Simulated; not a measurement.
## Single-point calculation, with input and output: AlGaAs₂ (part 1 of 2)

The run: single-point calculation of AlGaAs₂ (slab, 16 atoms in the cell). Method and program: DFT PBE, scalar-relativistic, plane waves, PAW, no spin polarisation.

The structure derives from a Materials Project entry. It belongs to a series of runs on one base structure; here: (1 0 1) slab cut from the bulk. Figures and captions count atoms from 1; the log counts them from 0 in places.

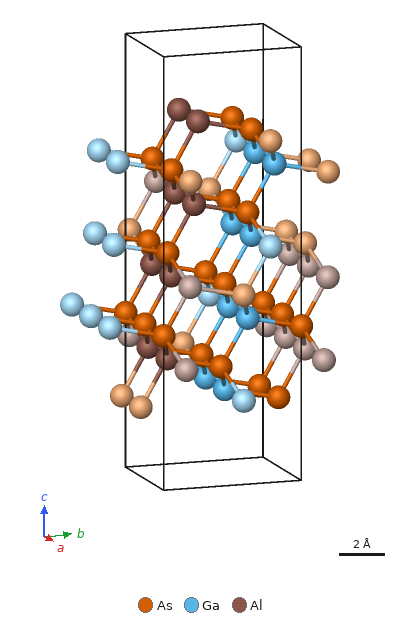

The structure (ball-and-stick view of the 2 × 1 repeat of the cell, with the vacuum cut short, seen slightly off an axis; neighbours outside the cell are drawn fainter). An atom can appear more than once, as a periodic image.

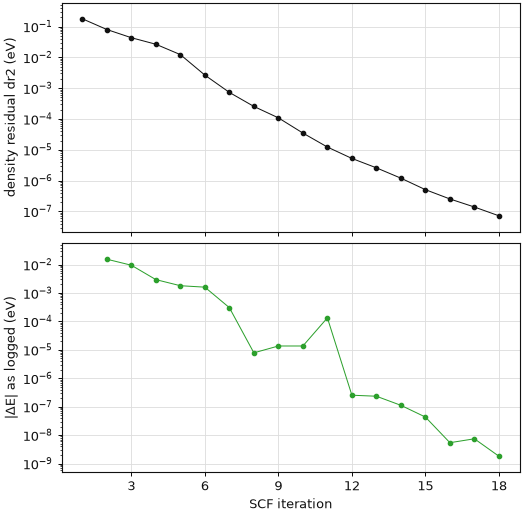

Convergence of the self-consistent field: density residual dr2 and size of the energy change against the SCF iteration. The residual falls at every step.

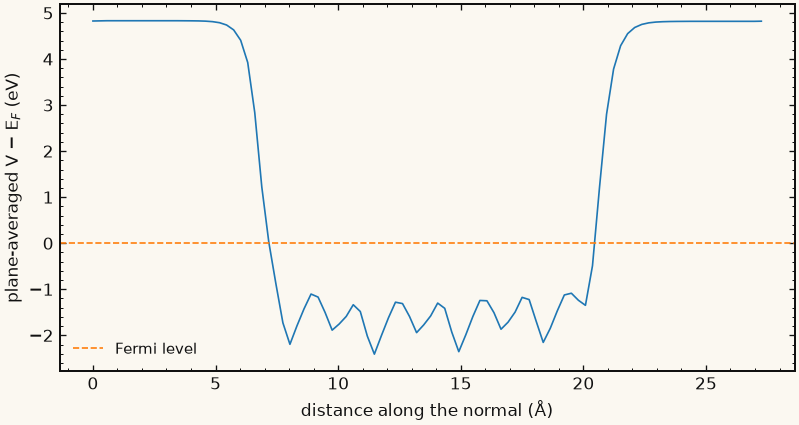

Plane average of the electrostatic potential energy of an electron across the cell, from the Fermi level. The vacuum level lies 4.82 eV above the Fermi level.

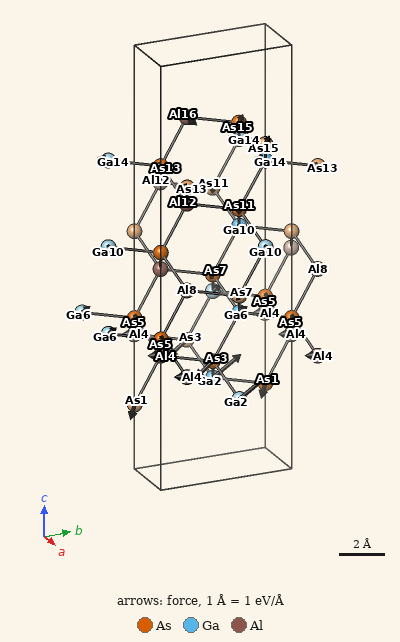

Forces on the atoms as black arrows (ball-and-stick view of the cell of the calculation, with the vacuum cut short, seen slightly off an axis; neighbours outside the cell are drawn fainter; atoms are numbered from 1 in the order of the input); the smallest are left out. The largest act on Ga2 (1.67 eV/Å); As3 (1.10 eV/Å); As1 (0.75 eV/Å); Al16 (0.66 eV/Å), among others. The geometry is not a stationary point of this energy.

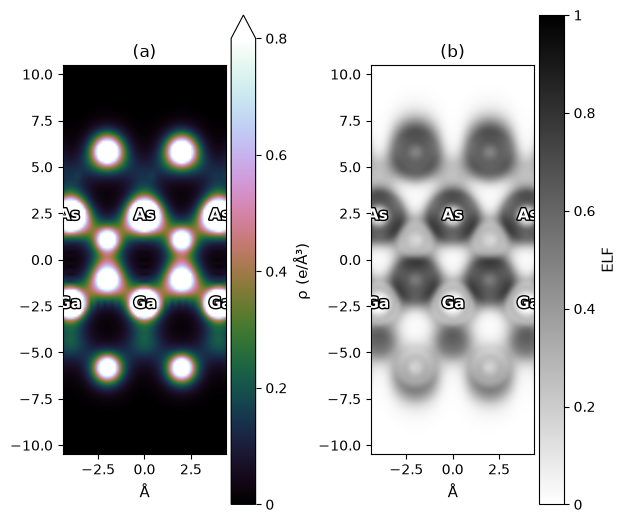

(a) valence electron density; (b) electron localisation function on the (010) plane of the calculation cell, a cut from vacuum to vacuum. The density dies away to nearly zero in the vacuum. Core electrons are frozen (PAW), so the fields are smoothed inside the atomic spheres.

The input that produced these results follows, with the program's output.

### Input file
```yaml
crystal:
  lattice:
    - [4.0571817204, 0.0, 0.0]
    - [-2.0285908602, 6.7266548857, 0.0]
    - [0.0, 0.0, 27.5448464647]
  atoms:
    - { symbol: As, position: [0.4552240868, 0.9104481735, 0.2722832385] }
    - { symbol: Ga, position: [0.2729785604, 0.5459571209, 0.2880218059] }
    - { symbol: As, position: [0.7267638959, 0.4535277918, 0.3351924361] }
    - { symbol: Al, position: [0.5450876866, 0.0901753731, 0.3508818378] }
    - { symbol: As, position: [0.0006978232, 0.0013956464, 0.3978948797] }
    - { symbol: Ga, position: [0.8184522969, 0.6369045937, 0.4136334472] }
    - { symbol: As, position: [0.2722376323, 0.5444752646, 0.4608040773] }
    - { symbol: Al, position: [0.090561423, 0.181122846, 0.476493479] }
    - { symbol: As, position: [0.5461715596, 0.0923431192, 0.523506521] }
    - { symbol: Ga, position: [0.3639260333, 0.7278520666, 0.5392450884] }
    - { symbol: As, position: [0.8177113687, 0.6354227374, 0.5864157186] }
    - { symbol: Al, position: [0.6360351594, 0.2720703188, 0.6021051203] }
    - { symbol: As, position: [0.091645296, 0.183290592, 0.6491181622] }
    - { symbol: Ga, position: [0.9093997697, 0.8187995394, 0.6648567296] }
    - { symbol: As, position: [0.3631851051, 0.7263702103, 0.7120273598] }
    - { symbol: Al, position: [0.1815088958, 0.3630177916, 0.7277167615] }
basis:
  ecutwfc: 420
kpoints:
  mp_grid: { grid: [7, 4, 1] }
hamiltonian:
  xc: pbe
scf:
  occupations: { method: gaussian, width: 0.05 }
output:
  forces: true
  stress: true
  eigenvalues: true
  write_density: true
  write_potential: true
  elf: true
  volumetric_format: npy
efield:
  axis: 3
  dipole_correction: true
  ramp_width: 0.04
```

Command:
```bash
dft run input.yaml --threads 2 --pin off --max-ram 5120MiB --backend cpu --events-out ev --progress --plain --runs-dir out
```

### Output
```
Warning: crystal.symmetry: narrowed to the stabiliser of the k-point mesh — unitary ops 2 → 1; excluded 1 operation that carries a point of the 7×4×1 mesh (shift [0, 0, 0]) off the mesh (the run samples exactly the mesh kpoints.mp_grid names, as under crystal.symmetry.detect: false, and its converged state has the mesh's symmetry, not the crystal's; ε∞, the Born charges and the force constants of a linear response (`dielectric:` by the response, `phonons.method: dfpt`) are averaged over those of the crystal's operations that the state keeps within a tolerance, where `mesh_tensors`, `unaveraged_element` or `gamma_mean_max_change_ev_ang2` stands beside them; a row that `dielectric.field_direction` solves alone is averaged likewise, with nothing beside; a Γ-centred mesh of equal divisions is mapped onto itself by every operation and keeps the whole group, as does a half-shifted one under kpoints.further_shifts: images)
Engine: dft, x86_64-unknown-linux-gnu
Pseudopotentials: kind: paw
Pseudopotential: As, paw, valence charge 15, recommended cutoff 420 eV (normal), As.paw
Pseudopotential: Ga, paw, valence charge 13, recommended cutoff 420 eV (normal), Ga.paw
Pseudopotential: Al, paw, valence charge 3, recommended cutoff 420 eV (normal), Al.paw
Functional definition: PBE
  parameter kappa = 0.804
  parameter beta = 0.06672455060314922
  exchange = pbe_x(kappa = kappa, mu = beta*pi^2/3)
  correlation = pbe_c(beta = beta)
Crystal: 16 atoms, lattice volume = 751.734 Å³
Basis set: ecut = 420 eV, 14725 PW (Γ), exchange–correlation on 60×96×384 points (8 copies of the dense FFT grid, shifted against one another)
Bands: 111, of which v1, the nominal top of the filled ones, is band 92 counted from 1 (91 counted from 0)
Symmetry: 1 space group operations
k-points: 15 of 28 (time reversal used)
Non-local potential: As, projectors of the file, l = 0: 2, l = 1: 2, l = 2: 3, l = 3: 1
Non-local potential: Ga, projectors of the file, l = 0: 2, l = 1: 2, l = 2: 3, l = 3: 1
Non-local potential: Al, projectors of the file, l = 0: 2, l = 1: 2, l = 2: 1
PAW form: soft (Blöchl's): semilocal exchange-correlation on the pseudo side does not see the compensation charge
PAW one-centre angular grid: As, 590 points (default); XC on 64 Gauss nodes
PAW one-centre angular grid: Ga, 590 points (default); XC on 64 Gauss nodes
PAW one-centre angular grid: Al, 110 points (default); XC on 64 Gauss nodes
Initial density: superposition of atomic densities (neutral atoms: chi_scale 0, normalization atom), corrected by the library's trained network
Initial wavefunctions: pseudopotential atomic-orbital guess
Functional: x = pbe(κ = 0.804, μ = 0.2195149727645171), c = pbe(β = 0.06672455060314922)
```

The PBE single point behind this (16 atoms in its input) took 3.6 min (wall time) on 2 threads of Intel Xeon at 2.5 GHz (Skylake/Cascade Lake), with a peak memory of 1.8 GiB. The host was shared with other jobs. The program was a development build.
